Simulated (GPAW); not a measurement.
# Se K ELNES/XANES of Se on a S site in Ta2CS2 from DFT, part 3 of 3

Aim: near-edge spectra at the defect, next to it and farther off in Se on a S site in Ta2CS2.

GPAW 26.7.0; X-ray absorption from dipole matrix elements to empty bands, plane-wave PAW PBE.

So far. Step 5 (Spectrum with XCH, Se atom 9): Main maxima below 27 eV (height): 2.4 eV (1.31), 11.2 eV (1.41) and 24.6 eV (1.22). A K edge sees empty p states; the first features are Se p mixed into the empty d states of the Ta neighbours, and the broad ones above probably into the cations' higher empty bands.

## Step 7: Spectrum with XCH, S atom 10

The holes are 6.6 Å apart. The excited electron is kept in the cell, where it fills the lowest empty states and screens the hole. After the field has converged, empty bands are computed with the density fixed and the dipole matrix elements are summed.

The absorber has 3 Ta at 2.50 Å (pyramidal; 3.3 Å from the defect atom).

xas.py reads:

```python
import numpy as np
from ase import Atoms
from ase.parallel import parprint, paropen
from gpaw import GPAW, PW, FermiDirac, Mixer, MixerDif, setup_paths
from gpaw.test import gen
setup_paths.insert(0, '.')
gen('S', name='fch1s', xcname='PBE', corehole=(1, 0, 1), write_xml=True)
from gpaw.mpi import world
world.barrier()

atoms = Atoms('Ta8SeS7C4',
    cell=[[3.28676452, -5.69284314, 0],
     [-6.57352904, 0, 0],
     [0, 0, -8.82369465]],
    scaled_positions=[[0.6659381, 0.8344337, 0.8673169],
     [0.6657743, 0.3311255, 0.8673338],
     [0.1692334, 0.8344374, 0.8673796],
     [0.1668919, 0.333337, 0.8672809],
     [0.8335539, 0.6666915, 0.1343158],
     [0.8346034, 0.1672219, 0.1352992],
     [0.3330513, 0.6656242, 0.1352983],
     [0.3329787, 0.1672294, 0.1353035],
     [0.8338798, 0.6666844, 0.6635564],
     [0.8336506, 0.1667121, 0.6827251],
     [0.3337347, 0.6665966, 0.6827219],
     [0.3335432, 0.166711, 0.68274],
     [0.6669298, 0.8333005, 0.3188828],
     [0.6668584, 0.3334944, 0.31887],
     [0.166724, 0.8332828, 0.3188577],
     [0.166786, 0.3333428, 0.3195881],
     [0.0001056, 0.9997602, 0.0004182],
     [0.0001118, 0.5001513, 0.0004269],
     [0.5002284, 0.9999692, 0.0014289],
     [0.5004951, 0.5001317, 0.0004101]],
    pbc=True)
atoms.calc = calc = GPAW(legacy_gpaw=True, mode=PW(400, force_complex_dtype=True), xc='PBE', setups={9: 'fch1s'},
    kpts={'size': (3, 3, 2), 'gamma': True}, occupations=FermiDirac(0.1),
    charge=-1, mixer=Mixer(0.1, 5, 50), maxiter=150,
    convergence={'density': 0.0001, 'eigenstates': 1e-6}, txt='scf.txt')
energy = atoms.get_potential_energy() + calc.get_reference_energy()
ef = calc.get_fermi_level()
out = dict(energy=energy, fermi=ef, forces=atoms.get_forces().tolist())
parprint(f'all-electron energy {energy:.4f} eV, Fermi level {ef:.4f} eV')
ev = np.array([[calc.get_eigenvalues(k, s) for k in range(len(calc.get_ibz_k_points()))] for s in range(calc.get_number_of_spins())])
out['homo'], out['lumo'], out['counts'] = ev[ev < ef].max(), ev[ev > ef].min(), sorted(set((ev < ef).sum((0, 2)).tolist()))
out['filled'] = (ev[:, 0] < ef).sum(1).tolist()

from ase.units import Ha
from gpaw.xas import dipole_matrix_elements
nb = int(calc.get_number_of_electrons() / 2) + 195
top, nb = nb, nb + 8 + nb // 12
nscf = calc.fixed_density(kpts={'size': (3, 3, 2), 'gamma': True}, nbands=nb,
    convergence={'bands': top, 'eigenstates': 5e-3}, maxiter=60, txt='nscf.txt')
cell = atoms.cell.array
ops = [cell.T @ U.T @ np.linalg.inv(cell.T) for U in nscf.wfs.kd.symmetry.op_scc]
E = np.arange(-6, 28, 0.1)
fwhm = np.interp(E, [4, 25], [0.9, 3.5])
Y, X, zero, highest = 0, 0, 1e9, 1e9
for spin in range(nscf.get_number_of_spins()):
    wfs = nscf.wfs
    mine = wfs.bd.get_slice()  # this rank's bands
    A = dipole_matrix_elements(wfs.setups[9])
    eps = np.zeros((wfs.kd.nibzkpts, nb))
    d = np.zeros((3, A.shape[1], wfs.kd.nibzkpts, nb), complex)
    for kpt in wfs.kpt_u:
        if kpt.s == spin and 9 in kpt.P_ani:
            eps[kpt.k, mine] = kpt.eps_n * Ha
            d[:, :, kpt.k, mine] = (kpt.weight * wfs.nspins / 2) ** 0.5 * np.inner(A, kpt.P_ani[9])
    world.sum(eps)
    world.sum(d)
    T = np.einsum('amkn,bmkn->abkn', d, d.conj()).real
    T = sum(np.einsum('ai,ijkn,bj->abkn', R, T, R) for R in ops) / len(ops)
    empty = eps > ef
    zero, highest = min(zero, eps[empty].min()), min(highest, eps[:, top - 1].min())
    lines = [(eps, T, empty)] if spin == 0 else lines + [(eps, T, empty)]
for eps, T, empty in lines:
    f = np.einsum('aakn->akn', T).reshape(3, -1)
    x = eps.ravel() - zero
    w = np.interp(x, E, fwhm) / 2.35482
    g = np.exp(-0.5 * ((E[:, None] - x) / w) ** 2) / (w * (2 * np.pi) ** 0.5)
    Y = Y + (f * empty.ravel()) @ g.T
    X = X + (f * ~empty.ravel()) @ g.T
out.update(E=E.round(2).tolist(), xas=Y.tolist(), xes=X.tolist(), zero=zero, valid=highest - zero, nk=len(eps), nb=nb)
for i in range(0, len(E), 10):
    parprint(f'{E[i]:7.2f}', *(f'{v:10.3e}' for v in Y[:, i]))
import json
with paropen('out.json', 'w') as f:
    json.dump(out, f)
```

On the command line:

```sh
$ OMP_NUM_THREADS=1 mpirun -n 4 gpaw python xas.py
```

Numbers of over 12 decimals in the logs are rounded to 6 here.

Output:

```text
Input parameters:
  charge: -1
  convergence: {density: 0.0001,
                eigenstates: 1e-06}
  kpts: {gamma: True,
         size: (3, 3, 2)}
  maxiter: 150
  mixer: {backend: pulay,
          beta: 0.1,
          method: separate,
          nmaxold: 5,
          weight: 50}
  mode: {ecut: 400.0,
         force_complex_dtype: True,
         name: pw}
  occupations: {fixmagmom: False,
[...]
*p    :     0.281008
*d    :     0.000000
--------------------------------

Diagonalizing with gridspacing h=0.050

state   all-electron     PAW
-------------------------------
3s:      -1.143740    -1.144551
3p:      -0.718992    -0.719674
*d:                   -0.150764
*f:                   -0.016520
-------------------------------
all-electron energy -3537280.6614 eV, Fermi level 9.1237 eV
[...]
26.00  2.111e-06  2.061e-06  2.337e-06
  27.00  2.171e-06  1.979e-06  2.643e-06
[key lines of the parts left out:]
Converged after 19 iterations.
Dipole moment: (0.242194, -0.914980, 0.929407) |e|*Ang
Free energy:   -177.941542
Fermi level: 9.12370
```

It took 6.4 min on 4 MPI ranks of AMD EPYC (Zen 3), shared host; peak memory 0.47 GiB; 24 min of CPU time.

The S K spectrum, S atom 10, excited-electron core hole (neutral cell) (energy from the lowest empty level; intensity scaled to a mean of 1 over the first 20 eV):

```csv
E (eV),isotropic,ε ∥ x,ε ∥ y,ε ∥ z
-2.0,0.00,0.00,0.00,0.00
-0.5,0.05,0.08,0.06,0.02
1.0,0.82,0.77,0.78,0.90
2.5,1.93,2.39,2.35,1.05
4.0,0.57,0.46,0.48,0.77
5.5,1.08,0.63,0.66,1.94
7.0,1.00,0.89,0.93,1.18
8.5,1.21,1.13,1.13,1.38
10.0,1.29,1.23,1.38,1.26
11.5,1.41,1.54,1.63,1.07
13.0,0.97,1.22,0.92,0.77
14.5,0.65,0.73,0.57,0.65
16.0,0.64,0.64,0.65,0.61
17.5,0.76,0.78,0.79,0.70
19.0,0.88,0.94,0.97,0.74
20.5,0.96,0.96,1.04,0.87
22.0,0.91,0.82,1.01,0.91
23.5,0.92,0.84,1.02,0.90
25.0,0.92,0.89,0.95,0.91
26.5,0.94,0.91,0.85,1.06
```

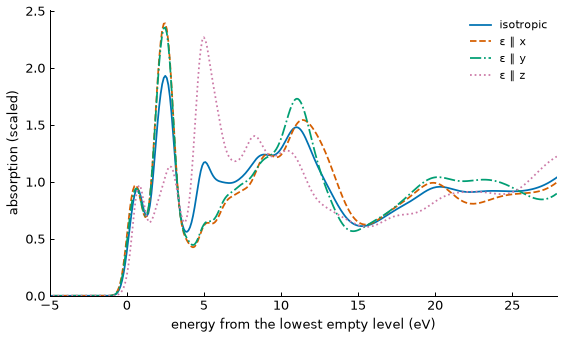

The S K edge, S atom 10, excited-electron core hole (neutral cell): main maxima at 2.5, 5.1 and 11.0 eV.

Main maxima below 24 eV (height): 0.7 eV (0.94), 2.5 eV (1.93), 5.1 eV (1.17), 11.0 eV (1.48) and 20.3 eV (0.96). A K edge sees empty p states; the first features are S p mixed into the empty d states of the Ta neighbours, and the broad ones above probably into the cations' higher empty bands.

The total-energy difference is 2482.31 eV. One term is added: -16.94 eV, since the hole is spin-paired here and a spin-polarised one costs that much less in the free atom (computed apart). The photon energy is then 2465.37 eV. The functional leaves an error of a few eV in such absolute values.

## Step 8: Spectrum with XCH, S atom 16

The holes are 6.6 Å apart. The excited electron is kept in the cell, where it fills the lowest empty states and screens the hole. After the field has converged, empty bands are computed with the density fixed and the dipole matrix elements are summed.

The absorber has 3 Ta at 2.49 Å (pyramidal; 4.9 Å from the defect atom).

xas.py: that of step 7 with these lines changed.

```diff
@@ -35,3 +35,3 @@
     pbc=True)
-atoms.calc = calc = GPAW(legacy_gpaw=True, mode=PW(400, force_complex_dtype=True), xc='PBE', setups={9: 'fch1s'},
+atoms.calc = calc = GPAW(legacy_gpaw=True, mode=PW(400, force_complex_dtype=True), xc='PBE', setups={15: 'fch1s'},
     kpts={'size': (3, 3, 2), 'gamma': True}, occupations=FermiDirac(0.1),
@@ -61,3 +61,3 @@
     mine = wfs.bd.get_slice()  # this rank's bands
-    A = dipole_matrix_elements(wfs.setups[9])
+    A = dipole_matrix_elements(wfs.setups[15])
     eps = np.zeros((wfs.kd.nibzkpts, nb))
@@ -65,5 +65,5 @@
     for kpt in wfs.kpt_u:
-        if kpt.s == spin and 9 in kpt.P_ani:
+        if kpt.s == spin and 15 in kpt.P_ani:
             eps[kpt.k, mine] = kpt.eps_n * Ha
-            d[:, :, kpt.k, mine] = (kpt.weight * wfs.nspins / 2) ** 0.5 * np.inner(A, kpt.P_ani[9])
+            d[:, :, kpt.k, mine] = (kpt.weight * wfs.nspins / 2) ** 0.5 * np.inner(A, kpt.P_ani[15])
     world.sum(eps)
```

Output:

```text
Input parameters:
  charge: -1
  convergence: {density: 0.0001,
                eigenstates: 1e-06}
  kpts: {gamma: True,
         size: (3, 3, 2)}
  maxiter: 150
  mixer: {backend: pulay,
          beta: 0.1,
          method: separate,
          nmaxold: 5,
          weight: 50}
  mode: {ecut: 400.0,
         force_complex_dtype: True,
         name: pw}
  occupations: {fixmagmom: False,
[...]
*p    :     0.281008
*d    :     0.000000
--------------------------------

Diagonalizing with gridspacing h=0.050

state   all-electron     PAW
-------------------------------
3s:      -1.143740    -1.144551
3p:      -0.718992    -0.719674
*d:                   -0.150764
*f:                   -0.016520
-------------------------------
all-electron energy -3537280.6519 eV, Fermi level 9.1273 eV
[...]
26.00  2.091e-06  2.090e-06  2.382e-06
  27.00  2.006e-06  2.006e-06  2.690e-06
[key lines of the parts left out:]
Converged after 17 iterations.
Dipole moment: (0.353816, -0.874362, 0.990260) |e|*Ang
Free energy:   -177.932908
Fermi level: 9.12727
```

It took 6.2 min on 4 MPI ranks; peak memory 0.47 GiB; 24 min of CPU time.

The S K spectrum, S atom 16, excited-electron core hole (neutral cell) (energy from the lowest empty level; intensity scaled to a mean of 1 over the first 20 eV):

```csv
E (eV),isotropic,ε ∥ x,ε ∥ z
-2.0,0.00,0.00,0.00
-0.5,0.05,0.06,0.02
1.0,0.81,0.79,0.87
2.5,1.98,2.41,1.13
4.0,0.55,0.46,0.74
5.5,1.11,0.65,2.02
7.0,1.03,0.96,1.17
8.5,1.22,1.10,1.45
10.0,1.30,1.37,1.17
11.5,1.42,1.61,1.04
13.0,0.87,0.92,0.78
14.5,0.62,0.59,0.70
16.0,0.70,0.71,0.66
17.5,0.78,0.82,0.71
19.0,0.87,0.95,0.71
20.5,0.98,1.06,0.82
22.0,0.96,0.98,0.91
23.5,0.97,0.98,0.95
25.0,0.95,0.95,0.94
26.5,0.94,0.87,1.09
```

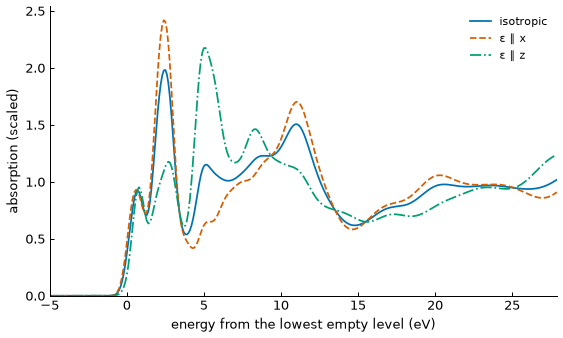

The S K edge, S atom 16, excited-electron core hole (neutral cell): main maxima at 2.5, 5.1 and 11.0 eV.

Main maxima below 24 eV (height): 0.7 eV (0.92), 2.5 eV (1.98), 5.1 eV (1.15), 11.0 eV (1.51) and 20.6 eV (0.98). 

The total-energy difference is 2482.32 eV. With the free-atom term of -16.94 eV for this edge, the photon energy is 2465.38 eV.

## Step 9: Site by site

```csv
atom,surroundings,onset shift (eV),energy of the highest intensity below 24 eV
10,3 Ta at 2.50 Å (pyramidal; 3.3 Å from the defect atom),+0.00,2.5
16,3 Ta at 2.49 Å (pyramidal; 4.9 Å from the defect atom),+0.01,2.5
```

On one energy scale, from the first site's zero:

```csv
E (eV),atom 10,atom 16
-2.0,0.00,0.00
-1.0,0.00,0.00
0.0,0.38,0.36
1.0,0.82,0.82
2.0,1.52,1.58
3.0,1.44,1.42
4.0,0.57,0.55
5.0,1.17,1.13
6.0,1.01,1.04
7.0,1.00,1.03
8.0,1.13,1.15
9.0,1.24,1.23
10.0,1.29,1.30
11.0,1.48,1.51
12.0,1.26,1.22
13.0,0.97,0.87
14.0,0.73,0.67
15.0,0.62,0.62
16.0,0.64,0.69
17.0,0.72,0.77
18.0,0.80,0.79
19.0,0.88,0.87
20.0,0.95,0.96
21.0,0.94,0.97
22.0,0.91,0.96
23.0,0.92,0.97
24.0,0.92,0.97
25.0,0.92,0.95
26.0,0.93,0.94
27.0,0.97,0.96
```

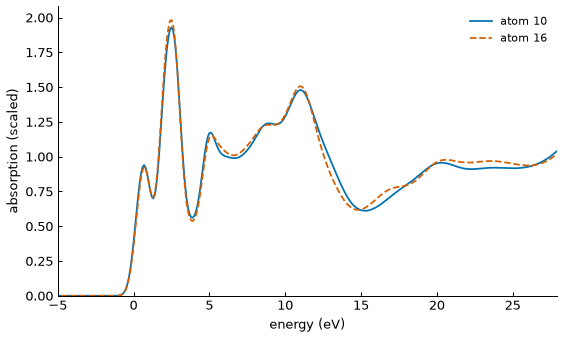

The sites' spectra.

## Step 10: Summary of results

* absorber and edge: Se K, atom 9 of the ground-state input (counted from 1)
* surroundings: 3 Ta at 2.62 Å (pyramidal; the defect atom itself)
* highest intensity below 24 eV: 11.2 eV above the zero, height 1.41

In words: The Se K edge of atom 9, with 3 Ta at 2.62 Å (pyramidal; the defect atom itself), has its highest intensity of the first 24 eV at 11.2 eV above the zero, 1.4 times the mean level of the first 20 eV (Gaussian full width 2.33 eV up to 4 eV, rising linearly to 3.5 eV at 25 eV). The S K spectra of the 2 sites differ in shape by up to 4 % r.m.s. after the best shift, and their zeros spread over 0.01 eV. At the Se K edge of atom 9 polarisation matters most near 5.2 eV, where the curves differ by 1.1 on this scale. The script folds with a Gaussian, whereas the core hole's own line is a Lorentzian, so the onset is too steep and the first peak too high. The cell shows no gap over 0.35 eV; the host's own band filling, the defect's levels or the functional may be the cause. In so small a cell the defects form an ordered array, and no site is far from one. The mesh is coarse (0.37 Å⁻¹ between points), so small maxima may be mesh ripples. Lifetime broadening is put in by hand, and intensities beyond about 20 eV depend on it and on the partial waves.

[Banner, clock and machine lines of the logs are left out without a mark of their own.]

[Logs are printed without paths, hosts, clocks, repeated set-up lines and the standing remarks that a program may print on its own settings, such as how far it seeks lower states.]

[Hosts, paths, dates, database ids (printed as entryN), source tags and the programs' standing remarks are cut or masked in the printed files.]

[Lists of maxima count a maximum above −3 eV only where it reaches 4 % of the highest in the window and stands out from its surroundings by 2 % of it (1.5 % where it reaches 55 %); shoulders and weaker maxima are passed over, and of the rest the first, up to two pre-edge ones and the few strongest are named.]
